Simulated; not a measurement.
## GdP (Fm-3m): phonon inputs changed

Wanted: the effect of changed and faulty phonon settings on GdP (Fm-3m).

Program: an electronic-structure code. Level of theory: DFT PBEsol+U, scalar-relativistic, plane waves, PAW. Results are calculated unless marked as measured.

## Step 1: The structure

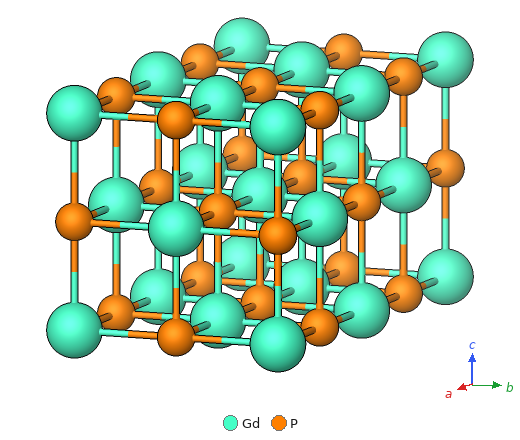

The starting structure, seen slightly off an axis (gadolinium teal, phosphorus orange). 2×1×1 cells are drawn. This picture shows the conventional cell, with its axes. Some periodic images of atoms are drawn too.

## Step 2: Zone-centre response

The cell comes from relaxations at this level that are not shown. The zone centre comes first: it holds the modes that light can see, as far as symmetry allows. No field response is asked, since the mesh shows no gap.

Input file input.yaml:

```yaml
crystal:
  lattice:
    - [0.0, 2.8323918353, 2.8323918353]
    - [2.8323918353, 0.0, 2.8323918353]
    - [2.8323918353, 2.8323918353, 0.0]
  atoms:
    - { symbol: Gd, position: [0.0, 0.0, 0.0], spin: 7.7 }
    - { symbol: P, position: [0.5, 0.5, 0.5] }
kpoints:
  mp_grid: { grid: [12, 12, 12] }
hamiltonian:
  xc: pbesol
  hubbard: { sites: [{ species: Gd, l: f, u_eff: 6.0 }] }
scf:
  occupations: { method: gaussian, width: 0.15 }
  convergence: { dr2_threshold: 1.0e-10 }
output:
  eigenvalues: true
  populations: true
magnetization:
  spin_polarized: true
phonons:
  method: dfpt
```

The run is started by

```bash
dft run input.yaml --threads 8 --pin off --max-ram 14336MiB --backend cpu --events-out ev --progress --plain --runs-dir out
```

Numbers of over 12 decimals in the logs are rounded to 6 here.

The log of the run:

```text
Gd: projections on atomic orbitals take those of the free atom [Kr 4d10] 4f7 5s2 5p6 5d1 6s2, of charge +0.00 (hamiltonian.pseudopotentials.projection_atoms); the dataset's partial waves leave at most 2.5e-4 of an orbital's norm unspanned inside its sphere
P: projections on atomic orbitals take those of the free atom [Ne] 3s2 3p3, of charge +0.00 (hamiltonian.pseudopotentials.projection_atoms); the dataset's partial waves leave at most 1.0e-7 of an orbital's norm unspanned inside its sphere
Engine: dft, x86_64-unknown-linux-gnu
Pseudopotentials: kind: paw
Pseudopotential: Gd, paw, valence charge 18, recommended cutoff 420 eV (normal), Gd.paw
Pseudopotential: P, paw, valence charge 5, recommended cutoff 420 eV (normal), P.paw
Functional definition: PBEsol
  exchange = pbesol_x
  correlation = pbesol_c
Crystal: 2 atoms, lattice volume = 45.445 Å³
Basis set: ecut = 420 eV, 893 PW (Γ), exchange–correlation on 54×54×54 points (8 copies of the dense FFT grid, shifted against one another)
Bands: 20, of which v1, the nominal top of the filled ones, is band 12 counted from 1 (11 counted from 0)
Symmetry: 48 space group operations
Space group: Fm-3m (ITA 225), of the structure as read, at distance tolerance 3.6e-5 Å
Magnetic group: BNS 225.116 (UNI 1618), of the structure as read, at distance tolerance 3.6e-5 Å
k-points: 72 of 1728
Non-local potential: Gd, projectors of the file, l = 0: 3, l = 1: 2, l = 2: 2, l = 3: 3
Non-local potential: P, projectors of the file, l = 0: 2, l = 1: 2, l = 2: 2
PAW form: soft (Blöchl's): semilocal exchange-correlation on the pseudo side does not see the compensation charge
PAW frozen core: Gd, regenerated for the run's functional, and the local potential with it (the file was generated under x = pbe(κ = 0.804, μ = 0.219515), c = pbe(β = 0.066725))
PAW frozen core: P, regenerated for the run's functional, and the local potential with it (the file was generated under x = pbe(κ = 0.804, μ = 0.219515), c = pbe(β = 0.066725))
PAW one-centre angular grid: Gd, 590 points (default); XC on 64 Gauss nodes
PAW one-centre angular grid: P, 110 points (default); XC on 64 Gauss nodes
Initial density: superposition of atomic densities (chi_scale 0.1, normalization cell, long waves kept (reshape's long-wave potential 0.00 eV rms))
Starting moments: Σ|m| = 7.7 μB on 1 of 2 sites
Initial wavefunctions: pseudopotential atomic-orbital guess
Functional: x = pbesol(κ = 0.804, μ = 0.123457), c = pbesol(β = 0.046)
SCF 1 converged in 12 iterations: F = -9971.109694 eV  dr2 = 3.83e-12
  greatest PAW one-centre occupation: 0.998 electrons in one spin orbital (limit 2), on the Gd atom at site 0 (counted from 0), in its partial waves of l = 0
k-points: 163 of 1728 (irreducible under 8 space group operations, time reversal used)
Initial density: read from a saved state, or passed on in memory by an earlier SCF of this step, an earlier step, the calling program or the single point that the run made first
Stability of the state it starts from, as read at its close in the collinear treatment: not read negative (Ritz values of 1 − χ₀K, real part plus size of imaginary part, from 0.92 to 0.99, by its mixing steps under the symmetry group of the SCF that read it); its run was given moments
Starting moments: Σ|m| = 7.7 μB on 1 of 2 sites; this step starts from the density that it was given
iter 1 solved again at ethr=1.31e-8 eV; its pass at ethr=3.10e-3 eV (dr2=3.00e-6 eV) is discarded
SCF iter   1: F=—  HF=-9971.109693 eV  |F-HF|=—  |Δ(HF+E_count)|=         —  Δρ=5.35e-8 (↑3.66e-8 ↓5.35e-8)  dr2=3.23e-12  dr2_m=3.68e-13  M=7.000 μB ∫|m|=7.213 μB  β_m=0.30  ethr=1.31e-8  ⟨swp⟩=5.1  Hψ=58455  notcnv=0
eigensolver tolerance schedule: the retry pair's looser diagonalisation over-reported the residual by 928597.90 of it (diagonalisation noise at an unbounded share of the residual, at the tolerance the schedule requests for it); recorded, not acted on — ethr = c·dr2/N_el stays at c = 1.0e-1
preconditioner: auto → Kerker (q_TF=auto, 2.436 Å⁻¹)  [metal: Δε(μ)=0.084 eV  Ē_g=14.029 eV  σ=0.150 eV  W_gap=0.29  n_scr=14 (ndim 8)  ℏωp=25.2 eV  f_vac=0.000  D(μ)=0.23/eV (n_scr^D=0)]
spin=Collinear: Kerker preconditioning applied to the charge; magnetization (m = ρ↑ − ρ↓) channel mixes plain (no charge-response kernel on spin).
SCF iter   2: F=—  HF=-9971.109694 eV  |F-HF|=—  |Δ(HF+E_count)|=   4.86e-7  Δρ=3.93e-8 (↑3.93e-8 ↓3.84e-8)  dr2=3.19e-12  dr2_m=5.84e-14  M=7.000 μB ∫|m|=7.213 μB  β_m=0.41  ethr=1.00e-12  ⟨swp⟩=7.3  Hψ=38729  notcnv=0
SCF iter   3: F=-9971.109694 eV  HF=-9971.109694 eV  |F-HF|=1.82e-12  |Δ(HF+E_count)|=  3.64e-12  Δρ=2.82e-8 (↑2.82e-8 ↓2.81e-8)  dr2=1.79e-12  dr2_m=2.98e-14  M=7.000 μB ∫|m|=7.213 μB  ethr=1.00e-12  ⟨swp⟩=3.2  Hψ=20929  notcnv=0
SCF 2 converged in 3 iterations: F = -9971.109694 eV  dr2 = 1.79e-12
DFPT response loops at Γ: preconditioner auto → Kerker (q_TF=auto, 2.436 Å⁻¹) (partly filled bands, converged f_vac=0.000); β = 1.00, the filter's whole step (`scf.mixing.beta` (0.30) is not read by the response loops under this deck's `scf.mixing.preconditioner`; to damp them name `kerker` or `kerker_dos`, under which they read `scf.mixing.beta`, and type it under 1.00, their step now; both keys bind the ground state too); Broyden in place of MSR1
SCF converged after 3 iterations
Magnetization: 7.0003 μB (15.0001 up, 7.9999 down)
Absolute magnetization: 7.2126 μB (∫|ρ↑−ρ↓|, with the PAW one-centre terms)
Spin contamination: 0.0254 ħ² per cell (⟨S²⟩ above its minimum at these occupations)
Per-site moments (μB) at R_I (Å): [(7.000616, 1.168362), (-0.099235, 1.168362)]
Free energy (F): -9971.109694 eV
Harris-Foulkes:  -9971.109694 eV  (|F-HF|=1.82e-12)
Internal energy: -9971.107099 eV  (E = F + TS)
E sigma→0 (E₀):  -9971.108396 eV
Entropy (-TS):   -0.002595 eV (-1.297 meV/atom)
Fermi energy:    11.409322 eV
--- Per-component energies (eV) ---
  E_band       = -30.212131
  E_kinetic    = 476.972230
  E_local      = -2206.031837  (includes V_loc(G=0)·N_el)
  E_nonlocal   = 321.905790
  E_hartree    = 912.366150
  E_xc         = -295.107237
  E_vxc        = -316.245240  (∫ρ·V_xc dr)
  E_hubbard    = 0.097945  (on-site DFT+U / exact-exchange correction)
  E_vhub       = -20.868221  (the Hubbard potential's part of the band-sum identity)
  E_paw        = -6898.996982  (= ΣΔE_a)
  E_vpaw       = -110.677106  (= ΣTr[D̂ρ^β])
  E_aug_tail   = 0.000003  (compensation charges beyond the density's cutoff)
  E_ewald      = -2283.020426
  E_core_change = 0.707267  (= ΣΔE_core)
  E_smearing   = -0.002595  (= −TS)
  E_closure    = 0.000000  (closes the sum)
  Σ components = -9971.109694   (vs F -9971.109694, Δ=0.00e0)
--- Band table (eV; the first three rows and the last of 326) ---
  k-point 0 ↑: bands = [... 8 lower, 4.0659, 4.1509, 4.1509, 4.1509, 12.1279, 12.1279, 12.1279, 12.6037, ... 4 higher]
  k-point 1 ↑: bands = [... 8 lower, 4.0691, 4.1469, 4.1469, 4.1511, 11.3291, 11.5432, 11.5432, 12.7976, ... 4 higher]
  k-point 2 ↑: bands = [... 8 lower, 4.0789, 4.1362, 4.1362, 4.1516, 10.1827, 10.7642, 10.7642, 13.1676, ... 4 higher]
  k-point 162 ↓: bands = [... 8 lower, 14.2718, 14.2718, 15.2820, 15.2854, 15.2854, 15.3614, 15.3798, 15.8263, ... 4 higher]
Occupation matrices written to <dir>
--- Phonons (Γ-DFPT): 2 representative perturbations + reference, on 163 of 1728 k-points (Σ response iterations 21) ---
  k mesh reduced under 8 symmetry operations, with k and −k counted as one. Each operation leaves every solved perturbation unchanged. A smaller set is not considered because the run has a Hubbard term
  ASR residual: 1.248e-5 → 0.000e0 eV/Å²; symmetrization residual: 5.760e-7 eV/Å²
  ASR residual per site (eV/Å²): 1.08e-5 1.25e-5
  Γ frequencies (cm⁻¹): 0.00 0.00 0.00 230.77 230.77 230.77
  non-analytic LO–TO correction: not included (Born effective charges unavailable; polar crystals: no LO–TO splitting at Γ)
--- Löwdin populations: 2 sites ---
  site symbol       q [e]    m [muB]
     0     Gd     17.6519     7.1413
     1      P      5.3094    -0.1429
  spilling = 0.001683 (of n_electrons = 23.000000)
```

The job ended after 29 s (8 threads of AMD EPYC 7R43, shared host; peak memory 1 GiB).

This step gave:

```yaml
magnetization: 7.000 μB
absolute_magnetization: 7.213 μB
site_moments: 7.001, -0.09923 μB
volume_per_atom: 22.72 Å³
gap_on_the_k_mesh: 0 eV
sum_rule_residual_before_enforcement: 1.25e-5 eV/Å²
point_group: m-3m
highest_optical_mode_at_the_zone_centre_no_lo_to_term: 230.8 cm⁻¹
lowest_optical_zone_centre_mode: 230.8 cm⁻¹
```

Patterns of degenerate modes are one choice out of their space. Modes at Γ, with each element's share of the kinetic energy:

```tsv
mode	frequency (cm⁻¹)	symmetry	Gd %	P %
1	0.0	acoustic	84	16
2	0.0	acoustic	84	16
3	0.0	acoustic	84	16
4	230.8	T1u	16	84
5	230.8	T1u	16	84
6	230.8	T1u	16	84
```

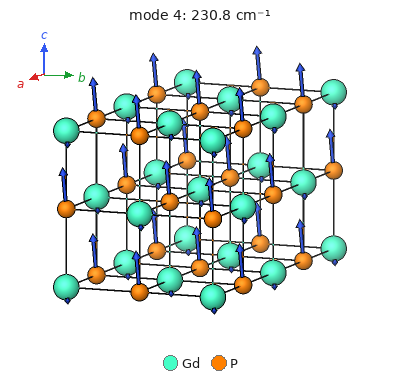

Displacement patterns of mode 4 at Γ; arrows are exaggerated. 2×1×1 conventional cells are drawn. Some periodic images of atoms are drawn too.

Before it was imposed, the acoustic sum rule was missed by 1.2e-5 eV/Å². Small misses are needed for a sound result but don't prove that mesh and cutoff are converged. The lowest optical mode is real, 231 cm⁻¹.

## Step 3: The dispersion

Stability and thermal properties need the whole zone. Linear response on a 4×4×4 q mesh gives force constants as far as a supercell of that size would.

input.yaml: that of step 2 with these lines changed.

```diff
@@ -23 +23,8 @@
   method: dfpt
+  qmesh: [4, 4, 4]
+  temperatures: { t_max: 1000, t_step: 50 }
+  qpath:
+    path:
+      - [[0.0, 0.0, 0.0], [0.5, 0.0, 0.5], [0.625, 0.25, 0.625]]
+      - [[0.375, 0.375, 0.75], [0.0, 0.0, 0.0], [0.5, 0.5, 0.5], [0.5, 0.25, 0.75], [0.5, 0.0, 0.5]]
+    npoints: 10
```

The log of the run:

```text
[...]
Crystal: 2 atoms, lattice volume = 45.445 Å³
Basis set: ecut = 420 eV, 893 PW (Γ), exchange–correlation on 54×54×54 points (8 copies of the dense FFT grid, shifted against one another)
Bands: 20, of which v1, the nominal top of the filled ones, is band 12 counted from 1 (11 counted from 0)
Symmetry: 48 space group operations
[...]
k-points: 72 of 1728
[...]
Starting moments: Σ|m| = 7.7 μB on 1 of 2 sites
[...]
SCF 1 converged in 12 iterations: F = -9971.109694 eV  dr2 = 3.83e-12
[...]
k-points: 163 of 1728 (irreducible under 8 space group operations, time reversal used)
[...]
SCF iter   3: F=-9971.109694 eV  HF=-9971.109694 eV  |F-HF|=1.82e-12  |Δ(HF+E_count)|=  3.64e-12  Δρ=2.82e-8 (↑2.82e-8 ↓2.81e-8)  dr2=1.79e-12  dr2_m=2.98e-14  M=7.000 μB ∫|m|=7.213 μB  ethr=1.00e-12  ⟨swp⟩=3.2  Hψ=20929  notcnv=0
SCF 2 converged in 3 iterations: F = -9971.109694 eV  dr2 = 1.79e-12
[...]
SCF iter   3: F=-9971.109694 eV  HF=-9971.109694 eV  |F-HF|=1.82e-12  |Δ(HF+E_count)|=  1.82e-12  Δρ=2.63e-8 (↑2.63e-8 ↓2.34e-8)  dr2=1.27e-12  dr2_m=4.68e-14  M=7.000 μB ∫|m|=7.213 μB  ethr=1.00e-12  ⟨swp⟩=1.0  Hψ=6342  notcnv=0
SCF 3 converged in 3 iterations: F = -9971.109694 eV  dr2 = 1.27e-12
phonons: the bands overlap, so this run is a metal and interpolates without the dipole-dipole term. If the crystal is really an insulator or semiconductor, its LO-TO splitting is missing
[...]
NSCF: frozen V_eff on 72 k-points
[...]
DFPT response loops at q = (0, 0, 0.25) (fractional): preconditioner auto → Kerker (q_TF=auto, 2.436 Å⁻¹) (partly filled bands, converged f_vac=0.000); β = 1.00, the filter's whole step (`scf.mixing.beta` (0.30) is not read by the response loops under this deck's `scf.mixing.preconditioner`; to damp them name `kerker` or `kerker_dos`, under which they read `scf.mixing.beta`, and type it under 1.00, their step now; both keys bind the ground state too); Anderson in place of MSR1
[...]
SCF converged after 3 iterations
Magnetization: 7.0003 μB (15.0001 up, 7.9999 down)
Absolute magnetization: 7.2126 μB (∫|ρ↑−ρ↓|, with the PAW one-centre terms)
[...]
Per-site moments (μB) at R_I (Å): [(7.000616, 1.168362), (-0.099235, 1.168362)]
Free energy (F): -9971.109694 eV
[...]
Internal energy: -9971.107099 eV  (E = F + TS)
E sigma→0 (E₀):  -9971.108396 eV
Entropy (-TS):   -0.002595 eV (-1.297 meV/atom)
Fermi energy:    11.409322 eV
[...]
--- Band table (eV; the first three rows and the last of 326) ---
  k-point 0 ↑: bands = [... 8 lower, 4.0659, 4.1509, 4.1509, 4.1509, 12.1279, 12.1279, 12.1279, 12.6037, ... 4 higher]
  k-point 1 ↑: bands = [... 8 lower, 4.0691, 4.1469, 4.1469, 4.1511, 11.3291, 11.5432, 11.5432, 12.7976, ... 4 higher]
  k-point 2 ↑: bands = [... 8 lower, 4.0789, 4.1362, 4.1362, 4.1516, 10.1827, 10.7642, 10.7642, 13.1676, ... 4 higher]
  k-point 162 ↓: bands = [... 8 lower, 14.2718, 14.2718, 15.2820, 15.2854, 15.2854, 15.3614, 15.3798, 15.8263, ... 4 higher]
Occupation matrices written to <dir>
[...]
ASR residual: 1.248e-5 → 0.000e0 eV/Å²; symmetrization residual: 5.760e-7 eV/Å²
  ASR residual per site (eV/Å²): 1.08e-5 1.25e-5
  Γ frequencies (cm⁻¹): 0.00 0.00 0.00 230.77 230.77 230.77
--- Phonons (arbitrary-q DFPT): 8 irreducible q on the 4×4×4 mesh ---
  q = [0.0000, 0.0000, 0.0000] (star 1, of the zone-centre solve; hermiticity 2.27e-7, symmetrization 1.16e-13): -0.00 -0.00 -0.00 230.77 230.77 230.77
  q = [0.0000, 0.0000, 0.2500] (star 8, 2 solved perturbations in 936 linear systems a pass and spin channel, the states on 364 of 1728 k-point pairs; hermiticity 9.81e-11, symmetrization 4.72e-13): 75.87 75.87 109.41 244.63 244.63 295.68
[...]
sum rule: each row above includes the acoustic sum rule's correction from the zone centre's row sums; it moved no ω² by more than (0.33 cm⁻¹)²
  mesh force constants: q→R imaginary residual 2.89e-18; ASR residual 1.248e-5 → 0.000e0 eV/Å²; symmetrization residual 8.882e-15 eV/Å²
  interpolated dispersion: 62 rows × 6 modes
  density of states and harmonic sums: on the 20×20×20 q-mesh, interpolated from the force constants of a 4×4×4 supercell (no non-analytic term)
  largest difference from the sums on the solved wave vectors: F 1.25e-2 eV, S 1.65e-5 and C_V 4.01e-6 eV/K
  zero-point energy: 0.068987 eV/cell   skipped modes (ω ≤ 0): 3   left out of the sums: 6.25e-5 of the cell's modes: C_V's classical limit lies that fraction below 3 k_B per atom; for a crystal, a wire or a layer, F and S can be off by more, and a phonons.interpolated_qmesh denser along its periods is the remedy for the sampling
--- Löwdin populations: 2 sites ---
  site symbol       q [e]    m [muB]
     0     Gd     17.6519     7.1413
     1      P      5.3094    -0.1429
  spilling = 0.001683 (of n_electrons = 23.000000)
```

Wall time 8.5 min (8 threads); peak memory 6.6 GiB.

Numbers from this step:

```yaml
lowest_frequency_on_the_path: 0 cm⁻¹
highest_frequency_on_the_path_or_at_a_solved_wavevector: 306.9 cm⁻¹
mean_frequency: 185.5 cm⁻¹
debye_temperature_second_moment: 376 K
logarithmic_mean_frequency: 165.3 cm⁻¹
lowest_mode_on_the_q_mesh_acoustic_modes_at_gamma_apart: 63.73 cm⁻¹
zero_point_energy_per_atom: 34.49 meV
heat_capacity_at_300_k: 23.11 J/(mol atoms K)
vibrational_entropy_at_300_k: 31.69 J/(mol atoms K)
edges_of_the_widest_gap_between_branches_on_path_and_mesh: 164.2, 230.8 cm⁻¹
```

Frequencies (cm⁻¹) solved at each irreducible wavevector; negative means imaginary. Frequencies by wavevector, by row:

```tsv
q in reciprocal lattice units	star	mode 1	mode 2	mode 3	mode 4	mode 5	mode 6
0 0 0	1	0	0	0	230.8	230.8	230.8
0 0 0.25	8	75.9	75.9	109.4	244.6	244.6	295.7
0 0 -0.5	4	105.9	105.9	164.2	252.9	252.9	302.9
0 0.25 0.25	6	63.7	63.7	122	241.8	241.8	284.4
0 0.25 -0.5	24	101	109.9	135.7	247.4	262.9	286.1
0 0.25 -0.25	12	87.7	106.1	145	255.4	259.7	293.5
0 -0.5 -0.5	3	92.4	92.4	119	234.7	234.7	271.9
0.25 -0.5 -0.25	6	107.2	107.2	131.2	264.1	264.1	275.4
```

Symmetry leaves 8 wavevectors to solve. The lowest mode among them, the acoustic zeros apart, lies at q = (0, 0.25, 0.25) and is real, 63.7 cm⁻¹.

[end of part 1 of 2]

[Logs are printed without paths, hosts, clocks, repeated set-up lines and the standing remarks that a program may print on its own settings, such as how far it seeks lower states.]

[Hosts, paths, dates, database ids (printed as entryN), source tags and the programs' standing remarks are cut or masked in the printed files.]
